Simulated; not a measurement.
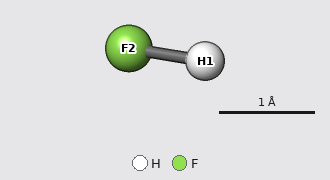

Figure 1. The structure as given in the input (ball-and-stick view, seen at a tilt; atoms are numbered from 1 in the order of the input).

**Geometry relaxation, with input and output: HF**

System: HF.
Method: RKS PBE0-D4/def2-TZVP.

Figures and captions count atoms from 1; the log counts them from 0 in places.

## The input
```yaml
crystal:
  periodic: [false, false, false]
  atoms:
    - {symbol: H, position_ang: [0.865896, 0.587968, 1.772024]}
    - {symbol: F, position_ang: [1.155753, 0.072453, 2.505760]}
basis:
  gaussian: {orbitals: def2-TZVP}
hamiltonian: {xc: pbe0, dispersion: d4}
relax: {f_tol: 0.005, max_steps: 200}
```

Machine: 4 threads of Arm Neoverse V2, 23 GiB of memory available, shared host.

Run as:
```bash
dft run in.yaml --threads 4 --pin off --events-out ev --progress --plain --max-ram 9574MiB
```

## Log
```
Functional definition: PBE0
  name "PBE0"
  cite "Adamo & Barone, J. Chem. Phys. 110, 6158 (1999) doi:10.1063/1.478522"
  cite "Perdew, Burke & Ernzerhof, Phys. Rev. Lett. 77, 3865 (1996) doi:10.1103/PhysRevLett.77.3865"
  parent pbe
  parameter a = 0.25
  parameter kappa = 0.804
  parameter beta = 0.06672455060314922
  exchange = (1 - a)*pbe_x(kappa = kappa, mu = beta*pi^2/3) + a*exact_x
  correlation = pbe_c(beta = beta)
200 factors; their error is unknown
mean field evaluation 1: about -2730.4043 eV, gradient 3.1e1 eV
mean field evaluation 2: about -2729.0597 eV, gradient 4.6e1 eV
mean field evaluation 4: about -2731.7746 eV, gradient 1.3e-1 eV
mean field evaluation 8: about -2731.7873 eV, gradient 1.1e-2 eV
mean field -2731.78730879 eV, -100.3913319262 hartree, gradient 6.8e-6 eV, S^2 0.000000; 0 other end points of the search recorded, 0 dependent functions left out
the calculation of the forces begins
reference -2731.78731755 eV, -100.3913322481 hartree; 5, 5 occupied and 32, 32 virtual orbitals, 200 factors
relax step   1: F+E_penalty+E_count = -2731.78882941 eV  Δ(F+E_penalty+E_count) = +0.000e0 eV  max|allowed force component| = 9.752e-1 eV/Å  Δτ_max = 0.0000 Å  (21 SCF iters, accepted)
these checks for a lower state are left out or cut short: starts, cluster_reference, orbital_swaps, neighbouring_geometries, increment
200 factors; their error is unknown
mean field evaluation 16: about -2731.7883 eV, gradient 3.3e-3 eV
mean field -2731.80100576 eV, -100.3918352804 hartree, gradient 2.4e-5 eV, S^2 0.000000; 0 other end points of the search recorded, 0 dependent functions left out
the calculation of the forces begins
reference -2731.80101427 eV, -100.3918355930 hartree; 5, 5 occupied and 32, 32 virtual orbitals, 200 factors
relax step   2: F+E_penalty+E_count = -2731.80252063 eV  Δ(F+E_penalty+E_count) = -1.369e-2 eV  max|allowed force component| = 2.232e-1 eV/Å  Δτ_max = 0.0088 Å  (25 SCF iters, accepted)
these checks for a lower state are left out or cut short: starts, cluster_reference, orbital_swaps, neighbouring_geometries, increment
200 factors; their error is unknown
mean field -2731.80169758 eV, -100.3918607046 hartree, gradient 2.5e-5 eV, S^2 0.000000; 0 other end points of the search recorded, 0 dependent functions left out
the calculation of the forces begins
reference -2731.80170602 eV, -100.3918610145 hartree; 5, 5 occupied and 32, 32 virtual orbitals, 200 factors
relax step   3: F+E_penalty+E_count = -2731.80321078 eV  Δ(F+E_penalty+E_count) = -6.902e-4 eV  max|allowed force component| = 1.351e-2 eV/Å  Δτ_max = 0.0025 Å  (25 SCF iters, accepted)
these checks for a lower state are left out or cut short: starts, cluster_reference, orbital_swaps, neighbouring_geometries, increment
200 factors; their error is unknown
mean field evaluation 32: about -2731.7890 eV, gradient 2.0e-5 eV
mean field -2731.80169949 eV, -100.3918607745 hartree, gradient 2.5e-5 eV, S^2 0.000000; 0 other end points of the search recorded, 0 dependent functions left out
the calculation of the forces begins
reference -2731.80170793 eV, -100.3918610846 hartree; 5, 5 occupied and 32, 32 virtual orbitals, 200 factors
relax step   4: F+E_penalty+E_count = -2731.80321282 eV  Δ(F+E_penalty+E_count) = -2.036e-6 eV  max|allowed force component| = 5.689e-3 eV/Å  Δτ_max = 0.0002 Å  (25 SCF iters, accepted)
these checks for a lower state are left out or cut short: starts, cluster_reference, orbital_swaps, neighbouring_geometries, increment
200 factors; their error is unknown
mean field -2731.80169997 eV, -100.3918607921 hartree, gradient 2.5e-5 eV, S^2 0.000000; 0 other end points of the search recorded, 0 dependent functions left out
the calculation of the forces begins
reference -2731.80170840 eV, -100.3918611022 hartree; 5, 5 occupied and 32, 32 virtual orbitals, 200 factors
relax step   5: F+E_penalty+E_count = -2731.80321326 eV  Δ(F+E_penalty+E_count) = -4.400e-7 eV  max|allowed force component| = 2.949e-6 eV/Å  Δτ_max = 0.0001 Å  (25 SCF iters, accepted)
200 factors; their error is unknown
mean field evaluation 64: about -2731.8017 eV, gradient 1.7e-4 eV
```

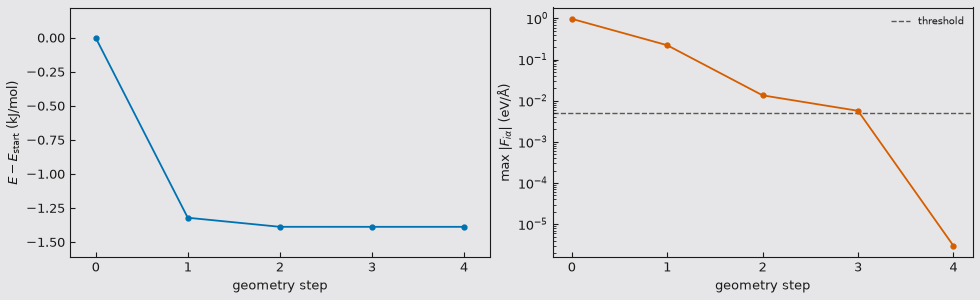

Figure 2. Progress of the relaxation, step by step (the first geometry is step 0 here and step 1 in the log). The largest moves after the best rigid fit, 0.011 Å, are those of H1 and F2. Largest moves by element: H 0.011 Å, F 0.011 Å. Among the contacts that change: H1–F2 0.942 → 0.920 Å. Over 4 geometry steps the energy falls by 1.39 kJ/mol. Largest force component: 0.98 eV/Å at the start, under 0.0001 eV/Å at the end. (Atoms are counted from 1 in the order of the input.)

```
mean field -2731.80169997 eV, -100.3918607921 hartree, gradient 2.5e-5 eV, S^2 0.000000; 1 other end points of the search recorded, 0 dependent functions left out
the calculation of the forces begins
reference -2731.80170840 eV, -100.3918611022 hartree; 5, 5 occupied and 32, 32 virtual orbitals, 200 factors
Total energy: -2731.80322170 eV, -100.3919167147 hartree
Atom 0 at     0.869334     0.581853     1.780728 Å, force     0.000001    -0.000002     0.000003 eV/Å
Atom 1 at     1.152315     0.078568     2.497056 Å, force    -0.000001     0.000002    -0.000003 eV/Å
Dipole moment:    -0.123281     0.219257    -0.312071 e Å
```

## Trajectory as extended XYZ (Å, eV, eV/Å), 5 frames, from step=1 to step=5
```
2
Properties=species:S:1:pos:R:3:forces:R:3 step=1 energy=-2731.78883
H     0.8659    0.5880    1.7720    0.3852  -0.6852   0.9752
F     1.1558    0.0725    2.5058   -0.3852   0.6852  -0.9752
2
Properties=species:S:1:pos:R:3:forces:R:3 step=2 energy=-2731.80252
H     0.8686    0.5832    1.7789    0.0882  -0.1568   0.2232
F     1.1531    0.0773    2.4989   -0.0882   0.1568  -0.2232
2
Properties=species:S:1:pos:R:3:forces:R:3 step=3 energy=-2731.80321
H     0.8694    0.5818    1.7808   -0.0053   0.0095  -0.0135
F     1.1523    0.0786    2.4969    0.0053  -0.0095   0.0135
2
Properties=species:S:1:pos:R:3:forces:R:3 step=4 energy=-2731.80321
H     0.8693    0.5819    1.7807    0.0022  -0.0040   0.0057
F     1.1523    0.0785    2.4971   -0.0022   0.0040  -0.0057
2
Properties=species:S:1:pos:R:3:forces:R:3 step=5 energy=-2731.80321
H     0.8693    0.5819    1.7807    0.0000   0.0000   0.0000
F     1.1523    0.0786    2.4971    0.0000   0.0000   0.0000
```

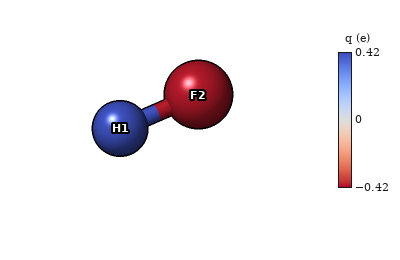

Figure 3. Mulliken charges, as the colour of each atom (ball-and-stick view, seen at an oblique angle; atoms are numbered from 1 in the order of the input). By element: H +0.40 and F −0.40 e.

## Results in brief

```json
{"quantity": "outcome", "value": "converged"}
{"quantity": "total energy", "value": "−2731.8032 eV"}
{"quantity": "mean-field energy", "value": "−2731.8017 eV"}
{"quantity": "dispersion energy", "value": "−0.0015 eV"}
{"quantity": "SCF solution under orbital rotations", "value": "stable"}
{"quantity": "largest force (length of the vector) at the end", "value": "under 0.001 eV/Å"}
{"quantity": "dipole moment", "value": "1.93 D"}
{"quantity": "peak memory", "value": "0.53 GiB"}
```

Timing: the PBE0-D4/def2-TZVP relaxation behind this (2 atoms in its input) needed 0.5 s of wall time on 4 threads of Arm Neoverse V2. The machine was shared, and the program was a development build.
